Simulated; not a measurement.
# SiO₂: electron bands

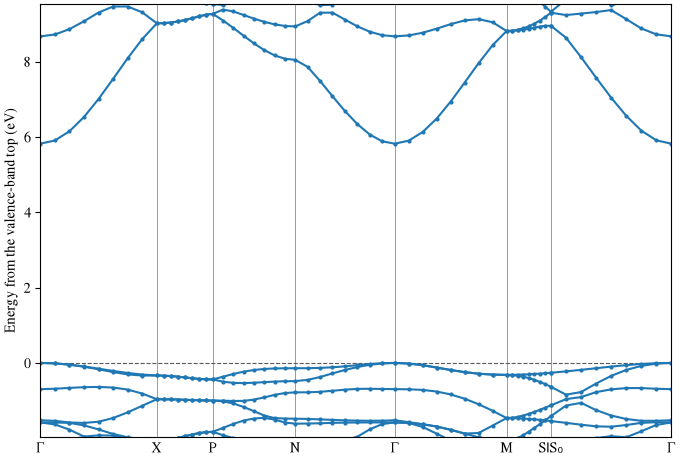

SiO₂ in the tetragonal space group I4̄2d, a = 4.982 Å and c = 7.336 Å. The plot shows bands calculated with the PBEsol functional (a plane-wave cutoff of 600 eV and 6 × 6 × 6 k-points). Dots are the computed points. Zero is the top of the valence band.

Both band edges lie at Γ on this path. The gap is 5.82 eV and direct on this path, to within 0.01 eV. Gaps from PBEsol tend to fall short of measured ones, often by a third or more. This is not the usual form of SiO₂, which has the space group P3₁21.

| point | highest filled (eV) | lowest empty (eV) | difference (eV) |
| --- | --- | --- | --- |
| Γ | 0.00 | 5.82 | 5.82 |
| X | −0.33 | 9.02 | 9.35 |
| P | −0.44 | 9.27 | 9.71 |
| N | −0.14 | 8.05 | 8.19 |
| M | −0.32 | 8.81 | 9.13 |
| S | −0.26 | 8.95 | 9.21 |
| S₀ | −0.26 | 8.95 | 9.21 |

Run time: 8.7 s on 8 threads of Arm Neoverse V2, shared host (SCF, dense-mesh levels and bands, from a saved state, PBEsol, SiO2, 6 atoms, k-mesh 6×6×6, cutoff 600 eV, dense mesh 12×12×12). The earlier runs whose files it reads are not counted.
